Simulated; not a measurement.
**BN: 6 runs along one coordinate**

System: BN (Cm, 2 atoms in the cell).
Method: DFT LDA+D3(BJ), scalar-relativistic, plane waves, PAW, PAW set soft_1, no spin polarisation.

The 6 runs differ only in the geometry, by a shift of atoms along one path in a fixed cell. The shift s is measured from run 4: B1 moves along the Cartesian direction (0.00, 0.00, 1.00), and N2 with it in fixed proportion. The structure derives from a Materials Project entry.

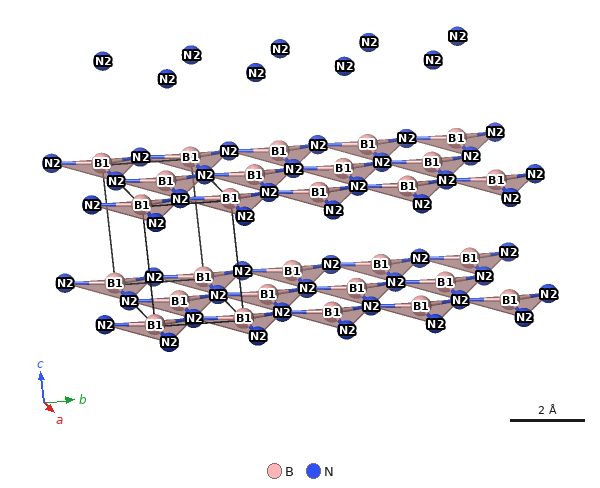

Figure 1. The structure of run 4 (polyhedral view of the cell 2 times as large as that of the calculation, set on its symmetry axes, repeated 1 × 4 × 2, seen slightly off an axis; polyhedra are completed across the faces of the cell; atoms are numbered from 1 in the order of the input).

**Input of run 4**
```yaml
crystal:
  lattice:
    - [1.2409123765, 0.7164410946, 2.9814331897]
    - [-1.2409123765, 0.7164410946, 2.9814331897]
    - [0.0, -1.4328821893, 2.9814331897]
  atoms:
    - { symbol: B, position: [0.0326484027, -0.0092252422, -0.0092252422] }
    - { symbol: "N", position: [0.3072279426, 0.3395442203, 0.3395442203] }
basis:
  ecutwfc: 520.0
kpoints:
  mp_grid: { grid: [12, 12, 12] }
hamiltonian:
  xc: lda
  pseudopotentials: { kind: paw, paw: { folder: soft_1 } }
  dispersion: d3bj
scf:
  occupations: { method: gaussian, width: 0.05 }
output:
  forces: true
  stress: true
  eigenvalues: true
```

Command:
```bash
dft run input.yaml --threads 1 --pin off --max-ram 2048MiB --backend cpu --events-out ev --progress --plain --runs-dir out
```

Run 5 differs from it as follows:
```diff
-    - { symbol: B, position: [0.0326484027, -0.0092252422, -0.0092252422] }
-    - { symbol: "N", position: [0.3072279426, 0.3395442203, 0.3395442203] }
+    - { symbol: B, position: [0.0373441309, -0.004529514, -0.004529514] }
+    - { symbol: "N", position: [0.3036039816, 0.3359202593, 0.3359202593] }
```

**Results, with one run withheld**

```csv
run,shift s of B1 (Å),"free energy per atom, from the lowest run given (meV)",pressure (GPa),gap on the mesh (eV),force along the path (eV/Å)
1,−0.1260,62.63,2.78,3.00,3.000
2,−0.0840,15.61,4.23,3.22,1.485
3,−0.0420,0.00,4.59,3.37,0.008
4,0.0000,15.10,3.81,3.49,−1.443
5,0.0420,?,?,?,?
6,0.0840,135.87,−1.02,3.36,−4.299
```

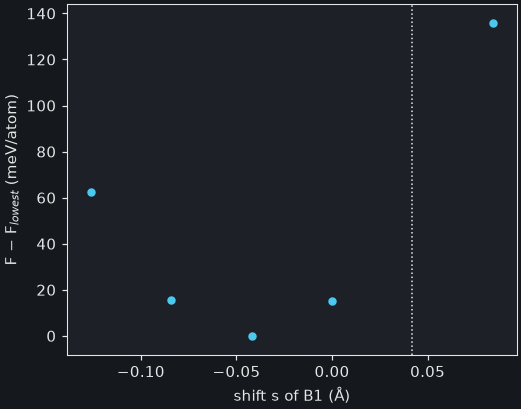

Figure 2. Free energy per atom of the runs given; the dotted line marks run 5.

Fit the runs given and predict run 5.

A cubic polynomial in the coordinate, fitted to the 5 runs given, misses them by at most 0.03 meV per atom. With x = s + 0.0336, it reads F = 0.54715 + 142.33 x + 8707 x² − 1127.3 x³ (meV per atom). At run 5 it gives 60.58 meV per atom, and the run itself gives 60.49. The slope of the fit gives a force −dF/ds of −2.879 eV/Å along the path (summed over the atoms that move), and the printed forces give −2.878 eV/Å. The fit has its minimum at s = −0.0418 Å. The gap on the mesh lies between 3.00 eV (run 1) and 3.50 eV (run 5); run 5 has 3.50 eV. These are gaps of this functional on this mesh, which can miss the band edges; they aren't the measured gap.

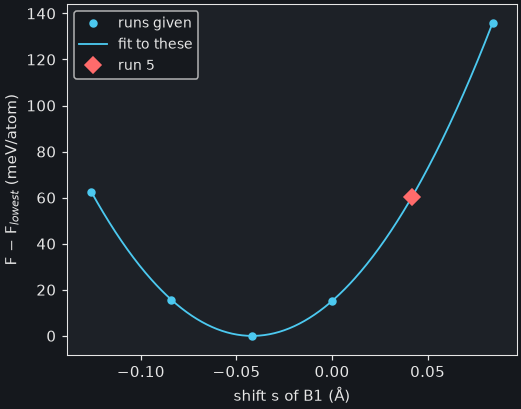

Figure 3. The fit and the withheld run.

**Output, shortened to warnings, some set-up lines, iterations and results (run 5)**
```
Warning: [file] the record states the generating functional pbe (its physics header spells it `PBE`), which answers neither for hamiltonian.xc's functional nor for the lda family's — results may be inconsistent (PPs are generated against a specific XC)
Warning: [file] the record states the generating functional pbe (its physics header spells it `PBE`), which answers neither for hamiltonian.xc's functional nor for the lda family's — results may be inconsistent (PPs are generated against a specific XC)
Warning: the engine holds no damping parameters fitted to this dispersion correction and functional, so the run takes those fitted to pbe (hamiltonian.dispersion, under Limitations)
Basis set: ecut = 520 eV, 419 PW (Γ)
Symmetry: 2 space group operations
k-points: 476 of 1728 (time reversal used)
Initial density: superposition of atomic densities (chi_scale 0.1, normalization cell, long waves kept (reshape's long-wave potential 0.00 eV rms))
[...]
SCF iter   1: F=—  HF=-527.764790 eV  |F-HF|=—  |Δ(HF+E_count)|=         —  Δρ=1.59e-1  dr2=3.77e0  ethr=3.10e-3  ⟨swp⟩=4.2  Hψ=25461  notcnv=0
SCF iter   2: F=—  HF=-526.489653 eV  |F-HF|=—  |Δ(HF+E_count)|=    1.28e0  Δρ=7.57e-2  dr2=5.05e-1  ethr=3.10e-3  ⟨swp⟩=3.0  Hψ=12645  notcnv=0
SCF iter   3: F=—  HF=-526.343188 eV  |F-HF|=—  |Δ(HF+E_count)|=   1.46e-1  Δρ=2.45e-2  dr2=5.35e-2  ethr=3.10e-3  ⟨swp⟩=2.3  Hψ=8663  notcnv=0
SCF iter   4: F=—  HF=-526.328767 eV  |F-HF|=—  |Δ(HF+E_count)|=   1.44e-2  Δρ=8.55e-3  dr2=6.09e-3  ethr=6.69e-4  ⟨swp⟩=1.6  Hψ=6623  notcnv=0
SCF iter   5: F=—  HF=-526.327332 eV  |F-HF|=—  |Δ(HF+E_count)|=   1.44e-3  Δρ=1.24e-3  dr2=1.16e-4  ethr=7.61e-5  ⟨swp⟩=2.4  Hψ=6637  notcnv=0
SCF iter   6: F=—  HF=-526.327320 eV  |F-HF|=—  |Δ(HF+E_count)|=   1.24e-5  Δρ=1.15e-4  dr2=9.07e-7  ethr=1.45e-6  ⟨swp⟩=1.9  Hψ=5405  notcnv=0
SCF iter   7: F=—  HF=-526.327320 eV  |F-HF|=—  |Δ(HF+E_count)|=   9.32e-8  Δρ=7.37e-6  dr2=5.06e-9  ethr=1.25e-9  ⟨swp⟩=5.7  Hψ=20235  notcnv=0
SCF iter   8: F=-526.327320 eV  HF=-526.327320 eV  |F-HF|=2.85e-11  |Δ(HF+E_count)|=  2.34e-10  Δρ=9.07e-7  dr2=5.68e-11  ethr=6.32e-11  ⟨swp⟩=1.2  Hψ=11654  notcnv=0
SCF 1 converged in 8 iterations: F = -526.327320 eV  dr2 = 5.68e-11
SCF converged after 8 iterations
Free energy (F): -526.327320 eV
Harris-Foulkes:  -526.327320 eV  (|F-HF|=2.85e-11)
Internal energy: -526.327320 eV  (E = F + TS)
E sigma→0 (E₀):  -526.327320 eV
Fermi energy:    7.744858 eV
--- Per-component energies (eV) ---
  E_band       = -9.828591
  E_kinetic    = 182.207099
  E_local      = -279.549766  (includes V_loc(G=0)·N_el)
  E_nonlocal   = 45.493825
  E_hartree    = 90.323745
  E_xc         = -91.262022
  E_vxc        = -113.165494  (∫ρ·V_xc dr)
  E_paw        = -192.109725  (= ΣΔE_a)
  E_vpaw       = -25.461751  (= ΣTr[D̂ρ^β])
  E_aug_tail   = -0.000039  (compensation charges beyond the density's cutoff)
  E_ewald      = -281.229476
  E_disp       = -0.326839  (pairwise vdW)
  E_core_change = 0.125878  (= ΣΔE_core)
  E_smearing   = -0.000000  (= −TS)
  E_closure    = -0.000000  (closes the sum)
  Σ components = -526.327320   (vs F -526.327320, Δ=0.00e0)
--- Forces (eV/Å), atoms counted from 1 ---
  atom   1  B     -3.21989932    -1.85900974    -1.62419761
  atom   2  N      3.21990107     1.85901075     1.62420146
  max |Σ_I F_I| component: 3.85e-6 eV/Å
--- Stress (GPa, compression-positive) ---
       -0.393671     -10.710830      -4.772300
      -10.710830      11.974129      -2.755289
       -4.772300      -2.755288      -5.832323
  P = ⅓ Tr σ = 1.9160 GPa (19.160 kbar)
```

Notes on the run: the PAW datasets were made with another functional; the dispersion correction has no parameters fitted for this combination and takes those fitted for PBE.

Cost: 6 timed runs behind this (LDA+D3(BJ) single point; inputs of 2 atoms) took 5.2 to 6.5 s of wall time each (median 6.1 s), on one thread of Intel Xeon 6975P-C (Granite Rapids). The hosts were shared with other jobs. The program was a development build.
